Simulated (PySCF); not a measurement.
**[CH3]+ (SMILES [CH3+]): PBE0/6-31G**

What is the vertical ionisation energy of [CH3]+ at PBE0/6-31G? 

The results are computed with PySCF 2.14.0.

10 further runs of the same task are left out: 10 set aside as unsound or not needed.

**1. The system as given**

[CH3]+ has 4 atoms, charge +1, and is taken as a singlet. SMILES: `[CH3+]`. The coordinates come from a GFN2-xTB relaxation.

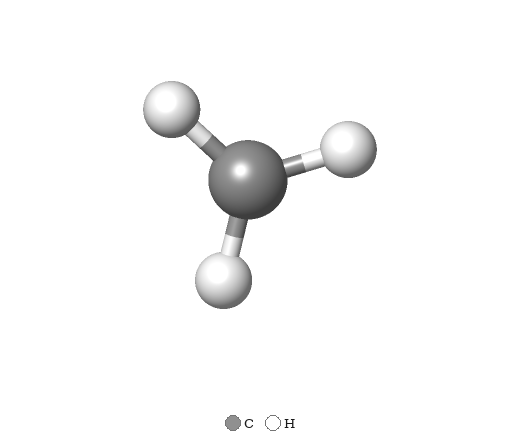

Viewed from a chosen angle; carbon grey, hydrogen white.

**2. A single-point energy at PBE0/6-31G**

input.py reads:

```python
from pyscf import gto, dft

mol = gto.M(
    atom='''
C      0.000420    -0.000440    -0.000010
H      0.271950     0.604130     0.882170
H     -1.001660     0.102540    -0.449280
H      0.729290    -0.706230    -0.432890
''',
    spin=0,
    verbose=4,
    charge=1,
    basis='6-31g',
    max_memory=1860,
)

mf = dft.RKS(mol)
mf.xc = 'pbe0'
mf.grids.level = 5
mf.conv_tol = 1e-10
mf.kernel()
if not mf.converged:
    mf = mf.newton().run(mf.mo_coeff, mf.mo_occ)

e_tot = mf.e_tot
print(f'total energy: {e_tot:.8f} hartree')
```

The run is started by

```sh
$ OMP_NUM_THREADS=1 python input.py
```

The log of the run:

```text
PySCF version 2.14.0

[INPUT] num. atoms = 4
[INPUT] num. electrons = 8
[INPUT] charge = 1
[INPUT] spin (= nelec alpha-beta = 2S) = 0
[INPUT] symmetry False subgroup None
[INPUT] Mole.unit = angstrom
[INPUT] Symbol           X                Y                Z      unit          X                Y                Z       unit  Magmom
[INPUT]  1 C      0.000420000000  -0.000440000000  -0.000010000000 AA    0.000793684972  -0.000831479495  -0.000018897261 Bohr   0.0
[INPUT]  2 H      0.271950000000   0.604130000000   0.882170000000 AA    0.513911019575   1.141640243633   1.667059695308 Bohr   0.0
[INPUT]  3 H     -1.001660000000   0.102540000000  -0.449280000000 AA   -1.892863069932   0.193772516813  -0.849016153245 Bohr   0.0
[INPUT]  4 H      0.729290000000  -0.706230000000  -0.432890000000 AA    1.378158365384  -1.334581280952  -0.818043542063 Bohr   0.0

nuclear repulsion = 9.46533977314568
number of shells = 11
number of NR pGTOs = 34
number of NR cGTOs = 15
basis = 6-31g
ecp = {}

******** <class 'pyscf.dft.rks.RKS'> ********
method = RKS
initial guess = minao
damping factor = 0
level_shift factor = 0
DIIS = <class 'pyscf.scf.diis.CDIIS'>
diis_start_cycle = 1
diis_space = 8
diis_damp = 0
SCF conv_tol = 1e-10
SCF conv_tol_grad = None
SCF max_cycles = 50
direct_scf = True
direct_scf_tol = 1e-13
XC library pyscf.dft.libxc version 7.0.0
    S. Lehtola, C. Steigemann, M. J.T. Oliveira, and M. A.L. Marques.,  SoftwareX 7, 1–5 (2018)
XC functionals = pbe0
radial grids:
    Treutler-Ahlrichs [JCP 102, 346 (1995); DOI:10.1063/1.469408] (M4) radial grids

becke partition: Becke, JCP 88, 2547 (1988); DOI:10.1063/1.454033
pruning grids: <function nwchem_prune>
grids dens level: 5
symmetrized grids: False
atomic radii adjust function: <function treutler_atomic_radii_adjust>
small_rho_cutoff = 0
Set gradient conv threshold to 1e-05
Initial guess from minao.
tot grids = 113600
init E= -39.5616411344987
  HOMO = -0.446718614907685  LUMO = -0.19305537065598  gap/eV = 6.90253
cycle= 1 E= -39.3859195215819  delta_E= 0.176  |g|= 0.269  |ddm|= 1.38
  HOMO = -0.856042242784102  LUMO = -0.549981860482707  gap/eV = 8.32833
cycle= 2 E= -39.399547474754  delta_E= -0.0136  |g|= 0.206  |ddm|= 0.448
  HOMO = -0.800126949728755  LUMO = -0.479229183544442  gap/eV = 8.73207
cycle= 3 E= -39.4113778949007  delta_E= -0.0118  |g|= 0.00309  |ddm|= 0.162
  HOMO = -0.795362645214361  LUMO = -0.475336934074063  gap/eV = 8.70834
cycle= 4 E= -39.41138125512  delta_E= -3.36e-06  |g|= 0.000467  |ddm|= 0.00628
  HOMO = -0.79534097526688  LUMO = -0.475225289069103  gap/eV = 8.71079
cycle= 5 E= -39.4113813178007  delta_E= -6.27e-08  |g|= 6.62e-06  |ddm|= 0.000739
  HOMO = -0.795340987948181  LUMO = -0.47522676481578  gap/eV = 8.71075
cycle= 6 E= -39.4113813178259  delta_E= -2.53e-11  |g|= 2.96e-07  |ddm|= 1.63e-05
  HOMO = -0.795341012950406  LUMO = -0.475226629534865  gap/eV = 8.71076
Extra cycle  E= -39.411381317826  delta_E= -9.24e-14  |g|= 1.68e-07  |ddm|= 6.52e-07
converged SCF energy = -39.411381317826
total energy: -39.41138132 hartree
```

It took 1.3 s on 1 thread of Arm Neoverse V1, shared host; peak memory 0.16 GiB.

**3. Doublet [CH3]2+**

mol.xyz reads:

```xyz
4

C      0.000420    -0.000440    -0.000010
H      0.271950     0.604130     0.882170
H     -1.001660     0.102540    -0.449280
H      0.729290    -0.706230    -0.432890
```

input.py reads:

```python
from pyscf import gto, dft

system = gto.Mole()
system.atom = 'mol.xyz'
system.max_memory = 1860
system.verbose = 3
system.spin = 1
system.charge = 2
system.basis = '6-31g'
system.build()

mf = dft.UKS(system)
mf.xc = 'pbe0'
mf.conv_tol = 1e-10
mf.grids.level = 5
mf.kernel()
if not mf.converged:
    mf = mf.newton().run(mf.mo_coeff, mf.mo_occ)

energy = mf.e_tot
print('E(%s) = %.9f' % ('PBE0', energy))
```

The run is started by

```sh
$ OMP_NUM_THREADS=1 python input.py
```

The log of the run:

```text
converged SCF energy = -38.4759741119306  <S^2> = 0.75330167  2S+1 = 2.0032989
E(PBE0) = -38.475974112
```

It took 3.6 s on 1 thread of Arm Neoverse V1, shared host; peak memory 0.18 GiB.

**4. Summary of results**

At PBE0/6-31G:

```
                                            quantity         value
                        singlet [CH3]+: total energy  -39.41138 Eh
                         singlet [CH3]+: HOMO energy     -21.64 eV
                         singlet [CH3]+: LUMO energy     -12.93 eV
                       singlet [CH3]+: HOMO–LUMO gap       8.71 eV
                       doublet [CH3]2+: total energy  -38.47597 Eh
 doublet [CH3]2+: HOMO energy (highest over α and β)     -32.40 eV
  doublet [CH3]2+: LUMO energy (lowest over α and β)     -29.14 eV
                               doublet [CH3]2+: ⟨S²⟩         0.753
vertical ionisation energy (to the doublet dication)     25.454 eV
```

In words: Removing an electron at fixed nuclei costs 25.45 eV (2456 kJ/mol). −ε(HOMO) before ionisation, 21.64 eV, is 3.81 eV below this ionisation energy. Mulliken charges (singlet [CH3]+) run from -0.05 on C1 to +0.35 on H4; they depend strongly on the basis. Mulliken charges (doublet [CH3]2+) run from +0.30 on C1 to +0.60 on H2; they depend strongly on the basis.
